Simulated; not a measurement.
# Rb2TlSbCl6: normal modes, part 4 of 4

The task, for Rb2TlSbCl6: relax the cell and get the zone-centre phonons.

DFT PBEsol, scalar-relativistic, plane waves, PAW. Earlier steps stand in the parts before.

## (5) Zero of the scan

The input, input.yaml:

```yaml
crystal:
  lattice:
    - [0.0, 5.5723099086, 5.5723099086]
    - [5.5723099086, 0.0, 5.5723099086]
    - [5.5723099086, 5.5723099086, 0.0]
  atoms:
    - { symbol: Rb, position: [0.75, 0.75, 0.75] }
    - { symbol: Rb, position: [0.25, 0.25, 0.25] }
    - { symbol: Tl, position: [0.5, 0.5, 0.5] }
    - { symbol: Sb, position: [0.0, 0.0, 0.0] }
    - { symbol: Cl, position: [0.7641657358, 0.2358342642, 0.2358342642] }
    - { symbol: Cl, position: [0.2358342642, 0.2358342642, 0.7641657358] }
    - { symbol: Cl, position: [0.2358342642, 0.7641657358, 0.7641657358] }
    - { symbol: Cl, position: [0.2358342642, 0.7641657358, 0.2358342642] }
    - { symbol: Cl, position: [0.7641657358, 0.2358342642, 0.7641657358] }
    - { symbol: Cl, position: [0.7641657358, 0.7641657358, 0.2358342642] }
basis:
  ecutwfc: 420
kpoints:
  mp_grid: { grid: [4, 4, 4] }
hamiltonian:
  xc: pbesol
scf:
  occupations: { method: gaussian, width: 0.05 }
output:
  forces: true
  stress: true
  eigenvalues: true
  write_density: true
  write_potential: true
  elf: true
  volumetric_format: npy
```

The run is started by

```
> dft run input.yaml --threads 2 --pin off --max-ram 5120MiB --backend cpu --events-out ev --progress --plain --runs-dir out
```

The log of the run:

```text
Warning: RAYON_NUM_THREADS=2 ignored (pool sized by the plan → 2); use --threads N
Engine: dft, x86_64-unknown-linux-gnu
Pseudopotentials: kind: paw
Pseudopotential: Rb, paw, valence charge 9, recommended cutoff 420 eV (normal), Rb.paw
Pseudopotential: Tl, paw, valence charge 13, recommended cutoff 420 eV (normal), Tl.paw
Pseudopotential: Sb, paw, valence charge 15, recommended cutoff 420 eV (normal), Sb.paw
Pseudopotential: Cl, paw, valence charge 7, recommended cutoff 420 eV (normal), Cl.paw
Functional definition: PBEsol
  exchange = pbesol_x
  correlation = pbesol_c
Crystal: 10 atoms, lattice volume = 346.048 Å³
Basis set: ecut = 420 eV, 6735 PW (Γ), exchange–correlation on 108×108×108 points (8 copies of the dense FFT grid, shifted against one another)
Bands: 54, of which v1, the nominal top of the filled ones, is band 44 counted from 1 (43 counted from 0)
Symmetry: 48 space group operations
Space group: Fm-3m (ITA 225), of the structure as read, at distance tolerance 7.0e-5 Å
k-points: 8 of 64
Non-local potential: Rb, projectors of the file, l = 0: 3, l = 1: 2, l = 2: 2
Non-local potential: Tl, projectors of the file, l = 0: 2, l = 1: 2, l = 2: 2, l = 3: 1
Non-local potential: Sb, projectors of the file, l = 0: 2, l = 1: 2, l = 2: 2, l = 3: 2
Non-local potential: Cl, projectors of the file, l = 0: 2, l = 1: 2, l = 2: 2
PAW form: soft (Blöchl's): semilocal exchange-correlation on the pseudo side does not see the compensation charge
PAW frozen core: Rb, regenerated for the run's functional, and the local potential with it (the file was generated under x = pbe(κ = 0.804, μ = 0.2195149727645171), c = pbe(β = 0.06672455060314922))
PAW frozen core: Tl, regenerated for the run's functional, and the local potential with it (the file was generated under x = pbe(κ = 0.804, μ = 0.2195149727645171), c = pbe(β = 0.06672455060314922))
PAW frozen core: Sb, regenerated for the run's functional, and the local potential with it (the file was generated under x = pbe(κ = 0.804, μ = 0.2195149727645171), c = pbe(β = 0.06672455060314922))
PAW frozen core: Cl, regenerated for the run's functional, and the local potential with it (the file was generated under x = pbe(κ = 0.804, μ = 0.2195149727645171), c = pbe(β = 0.06672455060314922))
PAW one-centre angular grid: Rb, 110 points (default); XC on 64 Gauss nodes
PAW one-centre angular grid: Tl, 590 points (default); XC on 64 Gauss nodes
PAW one-centre angular grid: Sb, 590 points (default); XC on 64 Gauss nodes
PAW one-centre angular grid: Cl, 110 points (default); XC on 64 Gauss nodes
Initial density: superposition of atomic densities (neutral atoms: chi_scale 0, normalization atom), corrected by the library's trained network
Initial wavefunctions: pseudopotential atomic-orbital guess
Functional: x = pbesol(κ = 0.804, μ = 0.12345679012345678), c = pbesol(β = 0.046)
SCF iter   1: F=—  HF=-30515.703297 eV  |F-HF|=—  |Δ(HF+E_count)|=         —  Δρ=3.35e-3  dr2=6.07e-2  ethr=1.77e-3  ⟨swp⟩=9.0  Hψ=2068  notcnv=0  defer=3
preconditioner: auto → Resta (q_TF=auto, 2.172 Å⁻¹)  ε∞=3.2  [insulator: Δε(μ)=1.117 eV  Ē_g=11.673 eV  σ=0.050 eV  W_gap=1.00  n_scr=58 (ndim 8)  ℏωp=17.2 eV  f_vac=0.122  D(μ)=0.00/eV (n_scr^D=0)  ε∞_Penn≈3.2]
SCF iter   2: F=—  HF=-30515.684419 eV  |F-HF|=—  |Δ(HF+E_count)|=   1.89e-2  Δρ=1.11e-3  dr2=5.37e-3  ethr=6.90e-5  ⟨swp⟩=2.0  Hψ=692  notcnv=0  defer=19
SCF iter   3: F=—  HF=-30515.683697 eV  |F-HF|=—  |Δ(HF+E_count)|=   7.22e-4  Δρ=3.69e-4  dr2=4.34e-4  ethr=6.11e-6  ⟨swp⟩=2.0  Hψ=735  notcnv=0  defer=19
SCF iter   4: F=—  HF=-30515.683878 eV  |F-HF|=—  |Δ(HF+E_count)|=   1.81e-4  Δρ=7.82e-5  dr2=2.56e-5  ethr=4.94e-7  ⟨swp⟩=2.0  Hψ=540  notcnv=0  defer=19
SCF iter   5: F=—  HF=-30515.683836 eV  |F-HF|=—  |Δ(HF+E_count)|=   4.26e-5  Δρ=2.08e-5  dr2=1.17e-6  ethr=2.91e-8  ⟨swp⟩=2.0  Hψ=741  notcnv=0  defer=19
SCF iter   6: F=—  HF=-30515.683839 eV  |F-HF|=—  |Δ(HF+E_count)|=   3.49e-6  Δρ=3.93e-6  dr2=1.20e-7  ethr=1.14e-10  ⟨swp⟩=18.9  Hψ=3966  notcnv=0
SCF iter   7: F=-30515.683839 eV  HF=-30515.683839 eV  |F-HF|=7.60e-9  |Δ(HF+E_count)|=   2.34e-8  Δρ=1.15e-6  dr2=6.84e-9  ethr=1.14e-10  ⟨swp⟩=8.5  Hψ=2688  notcnv=0
SCF 1 converged in 7 iterations: F = -30515.683839 eV  dr2 = 6.84e-9
SCF converged after 7 iterations
Free energy (F): -30515.683839 eV
Harris-Foulkes:  -30515.683839 eV  (|F-HF|=7.60e-9)
Internal energy: -30515.683839 eV  (E = F + TS)
E sigma→0 (E₀):  -30515.683839 eV
Fermi energy:    4.565127 eV
--- Per-component energies (eV) ---
  E_band       = -655.153072
  E_kinetic    = 1886.696023
  E_local      = -6526.075500  (includes V_loc(G=0)·N_el)
  E_nonlocal   = 1204.915275
  E_hartree    = 2418.091626
  E_xc         = -1260.423860
  E_vxc        = -1238.497189  (∫ρ·V_xc dr)
  E_paw        = -23500.841779  (= ΣΔE_a)
  E_vpaw       = -818.378531  (= ΣTr[D̂ρ^β])
  E_aug_tail   = 0.000596  (compensation charges beyond the density's cutoff)
  E_ewald      = -4739.134277
  E_core_change = 1.088056  (= ΣΔE_core)
  E_smearing   = -0.000000  (= −TS)
  E_closure    = -0.000000  (closes the sum)
  Σ components = -30515.683839   (vs F -30515.683839, Δ=0.00e0)
--- Forces (eV/Å), atoms counted from 1 ---
  atom   1  Rb     0.00000000    -0.00000000     0.00000000
  atom   2  Rb     0.00000000    -0.00000000     0.00000000
  atom   3  Tl     0.00000000     0.00000000     0.00000000
  atom   4  Sb    -0.00000000     0.00000000    -0.00000000
  atom   5  Cl    -0.00135397     0.00000000    -0.00000000
  atom   6  Cl     0.00000000    -0.00000000    -0.00135397
  atom   7  Cl     0.00135397    -0.00000000    -0.00000000
  atom   8  Cl     0.00000000    -0.00135397     0.00000000
  atom   9  Cl     0.00000000     0.00135397     0.00000000
  atom  10  Cl     0.00000000    -0.00000000     0.00135397
  max |Σ_I F_I| component: 3.25e-18 eV/Å
--- Stress (GPa, compression-positive) ---
       -0.002799      -0.000000       0.000000
       -0.000000      -0.002799       0.000000
        0.000000       0.000000      -0.002799
  P = ⅓ Tr σ = -0.0028 GPa (-0.028 kbar)
--- Band table (eV; the first three rows and the last of 8) ---
  k-point 0: bands = ["-26.1149", "-26.1149", "-26.1014", "-26.1014", "-26.1014", "-23.5043", "-23.5034", "-12.0197", "-11.4324", "-11.4324", "-11.4324", "-11.2468", "-11.2468", "-7.5766", "-7.5766", "-7.5766", "-7.5598", "-7.5598", "-7.5598", "-6.8887", "-6.8887", "-6.8689", "-6.8689", "-6.8689", "-6.0564", "-1.7166", "-1.7166", "-1.7166", "-1.4974", "-0.0802", "-0.0802", "-0.0802", "0.4850", "0.4850", "0.7350", "0.7350", "0.7350", "0.7828", "0.7828", "0.7828", "1.2069", "1.2069", "1.2069", "3.9815", "5.1511", "5.1511", "5.1511", "6.2501", "7.7533", "8.1489", "8.1489", "8.8870", "8.8870", "8.8870"]
  k-point 1: bands = ["-26.1149", "-26.1149", "-26.1014", "-26.1014", "-26.1014", "-23.5041", "-23.5035", "-11.9886", "-11.4794", "-11.4323", "-11.4323", "-11.2474", "-11.2474", "-7.5721", "-7.5721", "-7.5662", "-7.5602", "-7.5602", "-7.5559", "-6.8977", "-6.8977", "-6.8696", "-6.8690", "-6.8690", "-5.9529", "-2.5740", "-1.5320", "-1.5320", "-0.5336", "-0.0898", "-0.0330", "-0.0330", "0.1978", "0.1978", "0.6279", "0.6279", "0.7871", "0.8063", "0.8063", "0.8285", "1.1034", "1.1034", "1.1450", "2.9891", "5.7224", "5.7224", "6.0460", "6.6642", "7.9236", "8.3356", "8.3356", "8.6337", "8.7037", "8.7037"]
  k-point 2: bands = ["-26.1149", "-26.1149", "-26.1014", "-26.1014", "-26.1014", "-23.5038", "-23.5038", "-11.9511", "-11.5325", "-11.4322", "-11.4322", "-11.2479", "-11.2479", "-7.5641", "-7.5641", "-7.5639", "-7.5639", "-7.5539", "-7.5537", "-6.9066", "-6.9066", "-6.8704", "-6.8692", "-6.8692", "-5.8377", "-2.9819", "-1.2586", "-1.2586", "-0.2611", "-0.2611", "-0.1032", "-0.1012", "0.1374", "0.1374", "0.4755", "0.4755", "0.8587", "0.8587", "0.8689", "1.0036", "1.0036", "1.0536", "1.3640", "1.8840", "6.5655", "6.5655", "6.9498", "7.1806", "7.6374", "7.7704", "7.7704", "8.5504", "9.1434", "9.1434"]
  k-point 7: bands = ["-26.1149", "-26.1149", "-26.1014", "-26.1014", "-26.1014", "-23.5038", "-23.5038", "-11.9477", "-11.4825", "-11.4382", "-11.4382", "-11.3006", "-11.2464", "-7.5600", "-7.5600", "-7.5598", "-7.5588", "-7.5548", "-7.5546", "-6.9975", "-6.9008", "-6.8700", "-6.8700", "-6.8694", "-5.6685", "-2.6917", "-1.5905", "-1.5905", "-0.8678", "-0.0843", "-0.0687", "-0.0687", "0.2649", "0.4421", "0.4421", "0.6517", "0.6517", "0.6644", "0.6941", "0.8168", "1.0304", "1.0304", "2.1413", "2.3950", "5.8393", "5.8393", "6.7330", "7.9106", "7.9166", "7.9166", "8.8259", "8.8598", "8.8598", "8.8811"]
```

It took 12 s on 2 threads of Intel Xeon at 2.50GHz (Skylake/Cascade Lake), shared host; peak memory 0.7 GiB.

Axes a, b and c in the maps are those of this run's conventional cell (a, b, c = 11.145, 11.145, 11.145 Å).

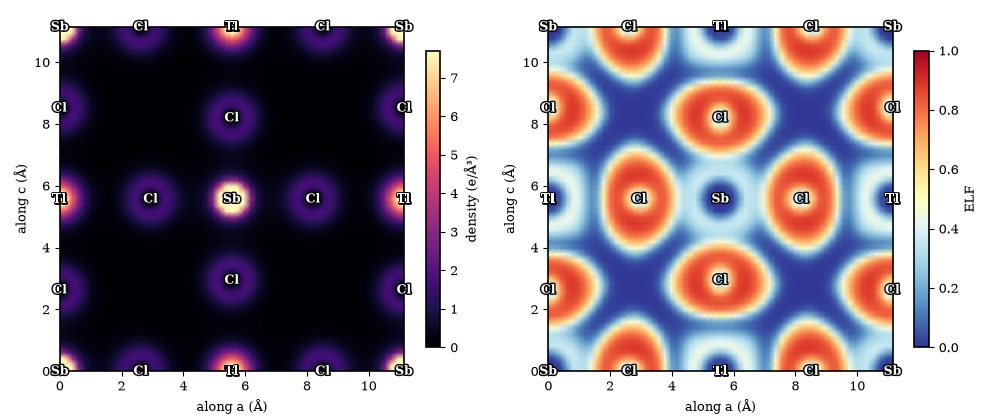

Density (left) and ELF (right) in a lattice plane of the grid's cell (edges 11.14 and 11.14 Å, at 0.000 of the third edge), which holds Tl and Sb and Cl. Only atoms in the plane are labelled; the density scale stops at 7.71 e/Å³. Both are smooth fields of the valence electrons: close to the nuclei they are not physical.

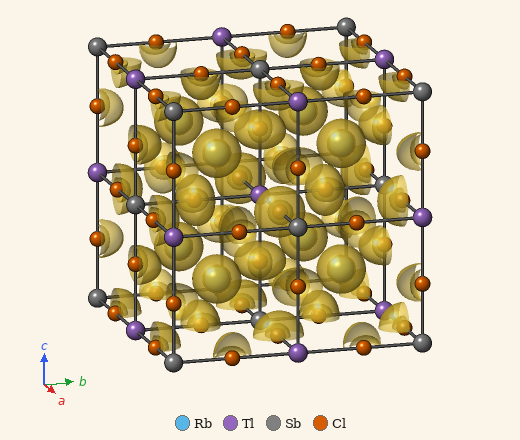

Surface of ELF = 0.83, drawn in one cell.

The highest ELF values outside the cores: 0.89 in the shell around Cl, 0.8 Å from Cl.

Reference values: F = -30515.6838 eV; pressure 0.00 GPa; largest force 0.001 eV/Å; gap on the mesh 1.17 eV.

## (6) Zone-centre phonons by finite displacements

Edit input.yaml of step 5 so:

```diff
@@ -25,8 +25,8 @@
 output:
-  forces: true
-  stress: true
   eigenvalues: true
-  write_density: true
-  write_potential: true
-  elf: true
-  volumetric_format: npy
+phonons:
+  method: fd
+  supercell: [1, 1, 1]
+  amplitude: 0.02
+  eigenvectors: true
+  dielectric: false
```

The run is started by

```
> dft run input.yaml --threads 2 --pin off --max-ram 5120MiB --backend cpu --events-out ev --progress --plain --runs-dir out
```

The log of the run, shortened:

```text
Warning: RAYON_NUM_THREADS=2 ignored (pool sized by the plan → 2); use --threads N
[...]
[... 4 set-up lines as earlier in the session ...]
[...]
  ASR residual per site (eV/Å²): 1.96e-4 1.96e-4 1.62e-3 4.73e-3 2.55e-3 2.55e-3 2.55e-3 2.55e-3 2.55e-3 2.55e-3
  Γ frequencies (cm⁻¹): -54.79 -54.79 -54.79 -39.33 -39.33 -39.33 -29.94 -29.94 -29.94 0.00 0.00 0.00 32.58 32.58 32.58 53.00 53.00 53.00 93.89 93.89 93.89 101.41 101.41 101.41 172.09 172.09 172.09 226.81 226.81 263.38
  density of states and harmonic sums: on the 10×10×10 q-mesh, interpolated from the force constants of a 1×1×1 supercell (no non-analytic term)
  largest difference from the sums on the solved wave vectors: F 8.37e-1 eV, S 1.10e-3 and C_V 2.59e-4 eV/K
[...]
```

Run time: 1.8 min. Hardware: 2 threads of Intel Xeon at 2.50GHz (Skylake/Cascade Lake), shared host; peak memory 0.86 GiB.

The modes, lowest first (cm⁻¹, without the LO–TO term): 1: 55i, 2: 55i, 3: 55i, 4: 39i, 5: 39i, 6: 39i, 7: 30i, 8: 30i, 9: 30i, 10: 0, 11: 0, 12: 0, 13: 33, 14: 33, 15: 33, 16: 53, 17: 53, 18: 53, 19: 94, 20: 94, 21: 94, 22: 101, 23: 101, 24: 101, 25: 172, 26: 172, 27: 172, 28: 227, 29: 227, 30: 263. Three modes near zero are the rigid translations.

## (7) Summary of results

The summary covers parts 1 to 4. Changes of volume or cell count from the first structure of part 1.

```
                                                                                   quantity                                                                         value
                                                                relaxed cell (conventional)  a = 11.145 Å, b = 11.145 Å, c = 11.145 Å, α = 90.00°, β = 90.00°, γ = 90.00°
                                                                       space group (0.01 Å)                                                               Fm-3m (No. 225)
                                                                                     volume                                                                 34.60 Å³/atom
                    formation energy (elements from runs with the same settings, not shown)                                                                 -1.37 eV/atom
                                                                                      modes                                                       30 from 55i to 263 cm⁻¹
step 4, run with xc_grid 4, occupations.method cold, occupations.width 0.2 (against step 3)                                                                  0.0 meV/atom
```

Relaxation lowered the volume by 6.3 %. 9 modes are unstable at this geometry, the strongest at 55i cm⁻¹. These runs have no spin-orbit coupling; with Sb, Tl it would split and shift bands.
